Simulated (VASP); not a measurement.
# NaB3: structure and properties in VASP, part 3 of 4

Aim: relax NaB3, then compute properties on the relaxed cell. The cell is invented: other elements were put on sites of a known structure type. It may not be a known or stable phase. Left out of this account: 1 further run (phonons: its modes failed a check).

VASP 6.6.1, plane waves and PAW; the level of theory is named at each step.

So far. Step 3 (Relaxing cell and atoms (SCAN + D3)): It ends with forces that vanish by symmetry and a pressure of 0.00 GPa. Step 4 (Density, ELF and potential (SCAN + D3)): In this run the pressure is 0.00 GPa, small enough to go on. The relaxed cell has a = 3.274 Å (conventional setting).

### Step 5. Band structure (SCAN + D3)

Level of this step: SCAN with D3; plane waves and PAW (Na_pv, B); invented cell (VASP).

Levels along the symmetry lines show where the bands peak and cross; KPOINTS_OPT computes them in the converged potential.

Input file INCAR:

```
SYSTEM = NaB3
PREC = Accurate
ENCUT = 420
EDIFF = 1E-06
NELM = 100
ISMEAR = -1
SIGMA = 0.05
LREAL = .FALSE.
ALGO = Normal
METAGGA = SCAN
IVDW = 11
LASPH = .TRUE.
NBANDS = 22
LORBIT = 11
LWAVE = .FALSE.
LCHARG = .FALSE.
KPAR = 2
```

Input file POSCAR:

```
NaB3
1.0
    3.2740177630      0.0000000000      0.0000000000
    0.0000000000      3.2740177630      0.0000000000
    0.0000000000      0.0000000000      3.2740177630
Na B
1 3
Direct
    0.0000000000      0.0000000000      0.0000000000
    0.0000000000      0.5000000000      0.5000000000
    0.5000000000      0.0000000000      0.5000000000
    0.5000000000      0.5000000000      0.0000000000
```

Input file KPOINTS:

```
Automatic mesh
0
Gamma
7 7 7
0 0 0
```

Input file KPOINTS_OPT:

```
Line mode
16
Line-mode
Reciprocal
  0.00000000   0.00000000   0.00000000 GAMMA
  0.00000000   0.50000000   0.00000000 X

  0.00000000   0.50000000   0.00000000 X
  0.50000000   0.50000000   0.00000000 M

  0.50000000   0.50000000   0.00000000 M
  0.00000000   0.00000000   0.00000000 GAMMA

  0.00000000   0.00000000   0.00000000 GAMMA
  0.50000000   0.50000000   0.50000000 R

  0.50000000   0.50000000   0.50000000 R
  0.00000000   0.50000000   0.00000000 X

  0.50000000   0.50000000   0.00000000 M
  0.50000000   0.50000000   0.50000000 R
```

PAW data sets: Na_pv and B (PBE family, release 64).

Command:

```bash
$ mpirun -np 2 vasp_std
```

The log of the run:

```text
[... set-up lines as in an earlier step ...]
 entering main loop
       N       E                     dE             d eps       ncg     rms          rms(c)
DAV:   1     0.810794134548E+02    0.81079E+02   -0.60766E+03   880   0.691E+02
DAV:   2    -0.163922862369E+02   -0.97472E+02   -0.87210E+02  1002   0.224E+02
DAV:   3    -0.210190683117E+02   -0.46268E+01   -0.45472E+01  1084   0.425E+01
DAV:   4    -0.210496968739E+02   -0.30629E-01   -0.30608E-01  1012   0.346E+00
DAV:   5    -0.210498307312E+02   -0.13386E-03   -0.13386E-03  1096   0.246E-01    0.214E+00
DAV:   6    -0.190646723649E+02    0.19852E+01   -0.24408E-01   982   0.432E+00    0.138E+00
DAV:   7    -0.191028726293E+02   -0.38200E-01   -0.10466E-01  1030   0.287E+00    0.222E-01
DAV:   8    -0.191035658233E+02   -0.69319E-03   -0.37363E-03  1208   0.606E-01    0.133E-01
DAV:   9    -0.191030871282E+02    0.47870E-03   -0.17580E-03  1132   0.659E-01    0.286E-02
DAV:  10    -0.191031316485E+02   -0.44520E-04   -0.12232E-04  1214   0.116E-01    0.997E-03
DAV:  11    -0.191031379697E+02   -0.63212E-05   -0.23032E-05  1210   0.752E-02    0.505E-03
DAV:  12    -0.191031337656E+02    0.42040E-05   -0.31976E-06  1106   0.255E-02    0.986E-04
DAV:  13    -0.191031333764E+02    0.38921E-06   -0.20966E-07   626   0.599E-03
   1 F= -.19309808E+02 E0= -.19307440E+02  d E =-.473543E-02
 Start KPOINTS_OPT (optional k-point list driver)
k-point batch [1-20\96]
       N       E                     dE             ncg
DAV:   1     0.118963794507E+03   -0.47512E+04      894
DAV:   2    -0.186736570667E+04   -0.19863E+04      950
DAV:   3    -0.197233220469E+04   -0.10497E+03     1078
DAV:   4    -0.197319109471E+04   -0.85889E+00     1030
DAV:   5    -0.197319519337E+04   -0.40987E-02     1076
DAV:   6    -0.197319523978E+04   -0.46412E-04     1044
DAV:   7    -0.197319524048E+04   -0.69858E-06      968
[...]
k-point batch [81-96\96]
       N       E                     dE             ncg
DAV:   1     0.175132573791E+04   -0.10160E+05      746
DAV:   2     0.174683058650E+03   -0.15766E+04      840
DAV:   3     0.103135015202E+03   -0.71548E+02      890
DAV:   4     0.102691567638E+03   -0.44345E+00      860
DAV:   5     0.102689902889E+03   -0.16647E-02      860
DAV:   6     0.102689888304E+03   -0.14586E-04      860
DAV:   7     0.102689888140E+03   -0.16421E-06      764
```

Wall time 45 s (2 MPI ranks of Intel Xeon Platinum 8488C (Sapphire Rapids), shared host); peak memory 0.29 GiB.

OUTCAR, selected parts (step 5):

```text
   k-points           NKPTS =     20   k-points in BZ     NKDIM =     20   number of bands    NBANDS=     22

   NELECT =      16.0000    total number of electrons

 E-fermi :   5.3705

 k-point     1 :       0.0000    0.0000    0.0000
  band No.  band energies     occupation
    ...
      5       2.8567      2.00000
      6       2.8567      2.00000
      7       2.8567      2.00000
      8       4.7961      1.99998
      9       4.7961      1.99998
     10      10.9593      0.00000
     11      10.9593      0.00000
     12      10.9593      0.00000
     13      13.3934      0.00000
     14      15.3444      0.00000
    ...

 Edisp (eV)   -0.20667

  Total       0.00214     0.00214     0.00214     0.00000    -0.00000     0.00000
  in kB       0.09752     0.09752     0.09752     0.00000    -0.00000     0.00000
  external pressure =        0.10 kB  Pullay stress =        0.00 kB

  FREE ENERGIE OF THE ION-ELECTRON SYSTEM (eV)
  ---------------------------------------------------
  free  energy   TOTEN  =       -19.3098077094 eV

  energy  without entropy=      -19.3050722828  energy(sigma->0) =      -19.30744000

[... 9 parts as in an earlier step ...]

[... 8 further parts left out ...]
```

Numbers from this step:

```
SCF cycles : 13
bands      : 22
pressure   : 0.009752 GPa
```

The electronic bands at the labelled points (eV, zero at the Fermi level; # counts the bands kept):

```tsv
point	#2	#3	#4	#5	#6	#7	#8	#9
Γ	-2.51	-2.51	-2.51	-0.57	-0.57	5.59	5.59	5.59
X	-9.17	-0.96	-0.96	1.57	1.73	2.15	2.15	4.47
M	-6.89	-6.89	-4.71	2.17	2.17	2.40	4.19	5.52
Γ	-2.51	-2.51	-2.51	-0.57	-0.57	5.59	5.59	5.59
R	-4.83	-4.83	-4.83	-3.64	-3.64	-3.64	8.41	10.71
X	-9.17	-0.96	-0.96	1.57	1.73	2.15	2.15	4.47
jump to M	-6.89	-6.89	-4.71	2.17	2.17	2.40	4.19	5.52
R	-4.83	-4.83	-4.83	-3.64	-3.64	-3.64	8.41	10.71
```

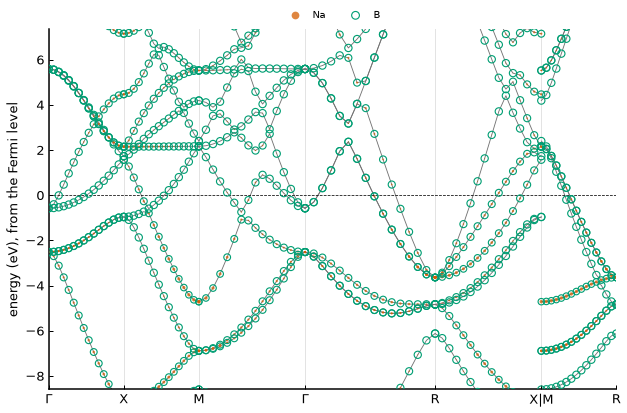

Electronic bands along the path; dots are coloured as in the legend, and their area grows with the weight.

There is no gap at this level.

Of the bands kept, 3 cross the Fermi level on this path.

### Step 6. Density of states (SCAN + D3)

Here the states are counted by energy and projected on the atoms. The mesh is finer than in the run before.

INCAR: that of step 5 with these lines changed.

```diff
@@ -5,3 +5,3 @@
 NELM = 100
-ISMEAR = -1
+ISMEAR = -5
 SIGMA = 0.05
@@ -17 +17,2 @@
 KPAR = 2
+NEDOS = 2001
```

POSCAR is that of step 5.

Input file KPOINTS:

```
Automatic mesh
0
Gamma
10 10 10
0 0 0
```

Command:

```bash
$ mpirun -np 2 vasp_std
```

The log of the run:

```text
[... set-up lines as in an earlier step ...]
 entering main loop
       N       E                     dE             d eps       ncg     rms          rms(c)
DAV:   1     0.802237423110E+02    0.80224E+02   -0.60666E+03  2536   0.699E+02
DAV:   2    -0.166157243972E+02   -0.96839E+02   -0.87288E+02  2792   0.223E+02
DAV:   3    -0.209681896972E+02   -0.43525E+01   -0.42832E+01  3050   0.412E+01
DAV:   4    -0.209959770636E+02   -0.27787E-01   -0.27767E-01  2862   0.332E+00
DAV:   5    -0.209960913446E+02   -0.11428E-03   -0.11438E-03  3008   0.224E-01    0.213E+00
DAV:   6    -0.190084454132E+02    0.19876E+01   -0.24502E-01  2808   0.434E+00    0.138E+00
DAV:   7    -0.190453395741E+02   -0.36894E-01   -0.10521E-01  2894   0.286E+00    0.224E-01
DAV:   8    -0.190458685518E+02   -0.52898E-03   -0.38314E-03  3340   0.601E-01    0.134E-01
DAV:   9    -0.190452112738E+02    0.65728E-03   -0.18144E-03  3224   0.654E-01    0.288E-02
DAV:  10    -0.190452033166E+02    0.79572E-05   -0.12500E-04  3376   0.119E-01    0.102E-02
DAV:  11    -0.190451944724E+02    0.88443E-05   -0.24491E-05  3450   0.757E-02    0.522E-03
DAV:  12    -0.190451821545E+02    0.12318E-04   -0.35362E-06  3182   0.264E-02    0.101E-03
DAV:  13    -0.190451796917E+02    0.24628E-05   -0.22717E-07  1712   0.615E-03    0.267E-04
DAV:  14    -0.190451803179E+02   -0.62619E-06   -0.51683E-08  1580   0.293E-03
   1 F= -.19251855E+02 E0= -.19251855E+02  d E =0.000000E+00
 -----------------------------------------------------------------------------
|                                                                             |
|           W    W    AA    RRRRR   N    N  II  N    N   GGGG   !!!           |
|           W    W   A  A   R    R  NN   N  II  NN   N  G    G  !!!           |
|           W    W  A    A  R    R  N N  N  II  N N  N  G       !!!           |
|           W WW W  AAAAAA  RRRRR   N  N N  II  N  N N  G  GGG   !            |
|           WW  WW  A    A  R   R   N   NN  II  N   NN  G    G                |
|           W    W  A    A  R    R  N    N  II  N    N   GGGG   !!!           |
|                                                                             |
|     Tetrahedron method does not include variations of the Fermi             |
|     occupations, so forces and stress will be inaccurate. We suggest        |
|     using a different smearing scheme ISMEAR = 1 or 2 for metals in         |
|     relaxations.                                                            |
|                                                                             |
 -----------------------------------------------------------------------------
```

The job ended after 45 s (2 MPI ranks; peak memory 0.3 GiB; 75 s of CPU time).

OUTCAR, selected parts (step 6):

```text
   k-points           NKPTS =     56   k-points in BZ     NKDIM =     56   number of bands    NBANDS=     22

   NELECT =      16.0000    total number of electrons

 E-fermi :   5.5814

 k-point     1 :       0.0000    0.0000    0.0000
  band No.  band energies     occupation
    ...
      5       2.8593      2.00000
      6       2.8593      2.00000
      7       2.8593      2.00000
      8       4.7995      2.07600
      9       4.7995      1.61380
     10      10.9617      0.00000
     11      10.9617      0.00000
     12      10.9617      0.00000
     13      13.4013      0.00000
     14      15.3499      0.00000
    ...

 Edisp (eV)   -0.20667

  Total       0.05961     0.05961     0.05961     0.00000    -0.00000     0.00000
  in kB       2.72159     2.72159     2.72159     0.00000    -0.00000     0.00000
  external pressure =        2.72 kB  Pullay stress =        0.00 kB

 POSITION                                       TOTAL-FORCE (eV/Angst)
 -----------------------------------------------------------------------------------
      0.00000      0.00000      0.00000         0.000000      0.000000      0.000000
      0.00000      1.63701      1.63701         0.000000      0.000000      0.000000
      1.63701      0.00000      1.63701         0.000000      0.000000      0.000000
      1.63701      1.63701      0.00000         0.000000      0.000000      0.000000
 -----------------------------------------------------------------------------------
    total drift:                               -0.000000      0.000000     -0.000000

  FREE ENERGIE OF THE ION-ELECTRON SYSTEM (eV)
  ---------------------------------------------------
  free  energy   TOTEN  =       -19.2518546508 eV

  energy  without entropy=      -19.2518546508  energy(sigma->0) =      -19.25185465

[... 6 parts as in an earlier step ...]

[... 10 further parts left out ...]
```

With tetrahedra the forces and stress of a metal are not exact derivatives of the energy.

Numbers from this step:

| Quantity | Value |
| --- | --- |
| SCF cycles | 14 |
| irreducible k-points | 56 |
| free energy (TOTEN) | -19.25 eV |
| Fermi energy | 5.581 eV |
| pressure | 0.2722 GPa |
| DOS at the Fermi level | 0.9091 states/eV/cell |

The density of states has structure finer than the step of the table below, so its rows give means over 1 eV, whole bins alone (the curve runs from -12.0 to 7.99 eV). Peaks (eV: height): total -3.0: 1.40, 2.1: 1.75, 3.1: 1.69, 4.7: 1.57, 5.4: 1.68, 6.7: 1.63, 7.9: 1.79; B p -2.4: 0.531, 2.1: 0.588, 3.1: 0.669, 4.7: 0.694, 5.4: 0.857, 6.7: 0.887, 7.9: 1.04; B s -10.7: 0.250, -6.5: 0.300, -5.3: 0.280, 0.5: 0.153, 2.1: 0.401, 3.1: 0.306, 4.7: 0.231.

States under -12.0 eV and over 8.0 eV are left out. The density of states by energy, zero at the Fermi level; means over each step; values in states/eV/cell:

```tsv
energy (eV)	total	B p	B s
-11	0.561	0.0364	0.210
-10	0.537	0.0519	0.189
-9	0.458	0.0638	0.142
-8	0.560	0.0868	0.163
-7	0.880	0.131	0.270
-6	0.860	0.150	0.253
-5	0.838	0.183	0.217
-4	1.01	0.323	0.138
-3	1.21	0.448	0.111
-2	1.23	0.488	0.0919
-1	0.951	0.379	0.0811
0	0.973	0.366	0.111
1	0.885	0.343	0.105
2	1.24	0.454	0.232
3	1.27	0.497	0.236
4	0.897	0.393	0.126
5	1.45	0.686	0.183
6	1.20	0.621	0.130
7	1.39	0.759	0.123
```

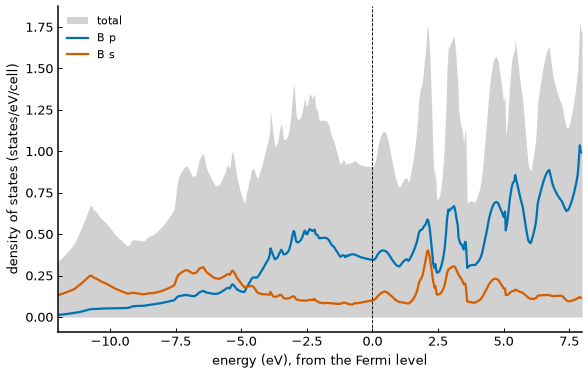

Density of states, plotted against energy.

The finer mesh and the other smearing move the Fermi level by +0.21 eV from the 7×7×7 run, one measure of the sampling error in the zero of the bands above. Of the states within 0.3 eV of the Fermi level, the largest shares in the PAW spheres are B p 38 % and B s 11 %. The rest lies in smaller channels or between the spheres.

### Step 7. A semilocal run for the hybrid's start

This step: PBE; plane waves and PAW (Na_pv, B); invented cell (VASP 6.6.1).

A hybrid converges badly from random orbitals, so a cheap semilocal run writes a WAVECAR on the same mesh first.

Input file INCAR:

```
SYSTEM = NaB3
PREC = Accurate
ENCUT = 420
EDIFF = 1E-05
NELM = 100
ISMEAR = -1
SIGMA = 0.05
LREAL = .FALSE.
ALGO = Normal
GGA = PE
NBANDS = 14
LORBIT = 11
LWAVE = .TRUE.
LCHARG = .FALSE.
KPAR = 2
```

POSCAR is that of step 6.

Input file KPOINTS:

```
Automatic mesh
0
Gamma
4 4 4
0 0 0
```

Command:

```bash
$ mpirun -np 2 vasp_std
```

The log of the run:

```text
[banner, memory and clock lines left out]
running    2 mpi-ranks, on    1 nodes
 distrk:  each k-point on    1 cores,    2 groups
 distr:  one band on    1 cores,    1 groups

 POSCAR found type information on POSCAR NaB
 POSCAR found :  2 types and       4 ions
 LDA part: xc-table for (Slater+PW92), standard interpolation
 POSCAR, INCAR and KPOINTS ok, starting setup
 FFT: planning ... GRIDC
 FFT: planning ... GRID_SOFT
 FFT: planning ... GRID
 WAVECAR not read
 entering main loop
       N       E                     dE             d eps       ncg     rms          rms(c)
DAV:   1     0.664288667281E+02    0.66429E+02   -0.69153E+03   302   0.110E+03
DAV:   2    -0.109297342008E+02   -0.77359E+02   -0.71999E+02   322   0.251E+02
DAV:   3    -0.139488262672E+02   -0.30191E+01   -0.29156E+01   352   0.466E+01
DAV:   4    -0.139966608465E+02   -0.47835E-01   -0.47760E-01   298   0.503E+00
DAV:   5    -0.139972172938E+02   -0.55645E-03   -0.55570E-03   384   0.545E-01    0.200E+00
DAV:   6    -0.139426310419E+02    0.54586E-01   -0.28274E-02   328   0.200E+00    0.123E+00
DAV:   7    -0.139156845137E+02    0.26947E-01   -0.53902E-02   342   0.293E+00    0.142E-01
DAV:   8    -0.139154553532E+02    0.22916E-03   -0.32955E-03   336   0.458E-01    0.192E-02
DAV:   9    -0.139154539911E+02    0.13621E-05   -0.40489E-05   328   0.590E-02
   1 F= -.13915454E+02 E0= -.13907028E+02  d E =-.168516E-01
 writing wavefunctions
```

Wall time 7.2 s (2 MPI ranks); peak memory 0.23 GiB; 3.4 s of CPU time.

From OUTCAR (step 7):

```text
   k-points           NKPTS =     10   k-points in BZ     NKDIM =     10   number of bands    NBANDS=     14

   NELECT =      16.0000    total number of electrons

 E-fermi :   5.5012

 k-point     1 :       0.0000    0.0000    0.0000
  band No.  band energies     occupation
    ...
      5       2.9863      2.00000
      6       2.9863      2.00000
      7       2.9863      2.00000
      8       4.9800      1.99994
      9       4.9800      1.99994
     10      10.6384      0.00000
     11      10.6384      0.00000
     12      10.6384      0.00000
     13      12.9034      0.00000
     14      14.5821      0.00000

  Total        0.6879602      0.6879602      0.6879602      0.0000000     -0.0000000      0.0000000
  in kB       31.4073144     31.4073144     31.4073144      0.0000000     -0.0000000      0.0000000
  external PRESSURE =      31.4073144 kB  Pullay stress =       0.0000000 kB

  FREE ENERGIE OF THE ION-ELECTRON SYSTEM (eV)
  ---------------------------------------------------
  free  energy   TOTEN  =       -13.9154539911 eV

  energy  without entropy=      -13.8986024112  energy(sigma->0) =      -13.90702820

[... 7 parts as in an earlier step ...]

[... 10 further parts left out ...]
```

At this level the cell is under a pressure of 3.1 GPa, so at these settings it is away from equilibrium.

This step gave:

* SCF cycles: 9
* bands: 14
* irreducible k-points: 10
* free energy (TOTEN): -13.92 eV
* energy at zero smearing: -13.91 eV
* Fermi energy: 5.501 eV
* pressure: 3.141 GPa

(Part 3 of 4 ends here.)

[Lines on the potential files, build, host, timing and source positions are cut from VASP's logs without a mark.]

[Logs are printed without paths, hosts, clocks, repeated set-up lines and the standing remarks that a program may print on its own settings, such as how far it seeks lower states.]

[Hosts, paths, dates, database ids (printed as entryN), source tags and the programs' standing remarks are cut or masked in the printed files.]

[A measured line is paired with the nearest computed mode of its activity, which favours agreement.]

[In band tables of VASP the shares of atoms and orbitals are scaled to a sum of 1 inside the atoms' spheres.]
